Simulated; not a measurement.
# Charge states of Be_H(2) in BeH₂

Be on an H site (Be_H(2)) in BeH₂ (Ibam), in a supercell of 72 atoms, by PBEsol. The number in brackets tells inequivalent sites apart, in the order of the run's input. Formation energies are given under H-rich conditions. The solid line is the lowest formation energy, dotted lines continue each charge state, and the slope is the charge.

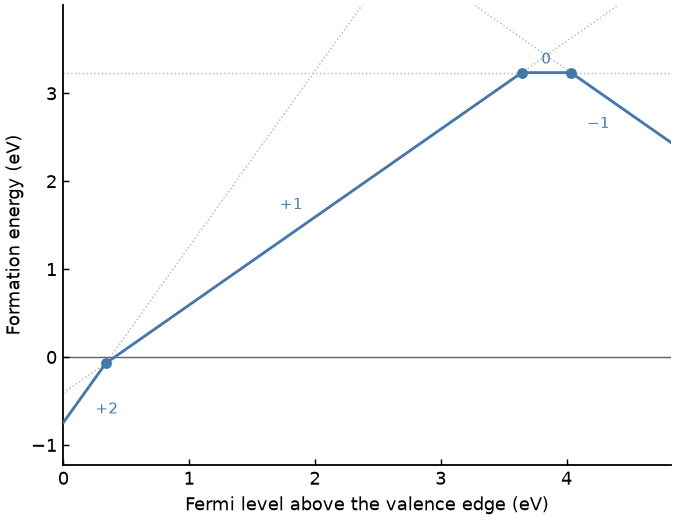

From the valence edge to the conduction edge the lowest charge state goes +2 → +1 → 0 → −1. The transition levels are ε(+2/+1) = 0.34 eV, ε(+1/0) = 3.64 eV and ε(0/−1) = 4.04 eV above the valence edge. The formation energy is negative below about 0.4 eV; the crystal would take up the defect until the Fermi level leaves that range.

Charge states from +2 to −2 were run. In charge state −2 carriers would sit in a band of the host, so it is left out. The corrections for finite cell size reach 1.91 eV. PBEsol gives a gap of 4.83 eV, probably less than the measured one, and it can misplace deep levels by an eV or more. The host's structure is taken as given; whether BeH₂ has it at room conditions isn't tested. Each limit is set by that element alone; where another compound of these elements is stable, the true range is narrower.

Values given without a source come from calculations.

Wall times in the study that this comes from, which may hold more runs than are used here, all on 4 threads of Arm Neoverse V1, shared host:

| run | level | formula | atoms | charge | k-mesh | cutoff | runs | wall time |
| --- | --- | --- | --- | --- | --- | --- | --- | --- |
| relaxation of atoms | PBEsol, spin-polarised | Be25H47 | 72 | -2 to +2 | 1×1×1 | 420 eV | 3 | 61 s to 2.9 min each |
| relaxation of atoms | PBEsol | Be25H47 | 72 | -1 to +1 | 1×1×1 | 420 eV | 2 | 29 to 63 s each |
| relaxation of atoms | PBEsol | BeH2 | 72 | 0 | 1×1×1 | 420 eV | 1 | 6.3 s |
| SCF and bands | PBEsol | BeH2 | 18 | 0 | 8×8×8 | 420 eV | 2 | 33 s each |
| SCF and fields at the nuclei, from a saved state | PBEsol, spin-polarised | Be25H47 | 72 | -2 to +2 | 2×2×2 | 420 eV | 3 | 40 to 47 s each |
| SCF, from a saved state | PBEsol, spin-polarised | Be25H47 | 72 | 0 | 2×2×2 | 420 eV | 4 | 34 to 37 s each |
| SCF, from a saved state | PBEsol | Be25H47 | 72 | -1 to +1 | 2×2×2 | 420 eV | 2 | 17 to 18 s each |
| SCF | PBEsol | BeH2 | 72 | 0 | 2×2×2 | 420 eV | 1 | 12 s |
| place-levels (post-processing) | PBEsol | Be25H47 | 72 | 0 | – | – | 1 | 0.71 s |

Each time is that of one step. Some steps read the files of earlier runs, which need not all be listed here.
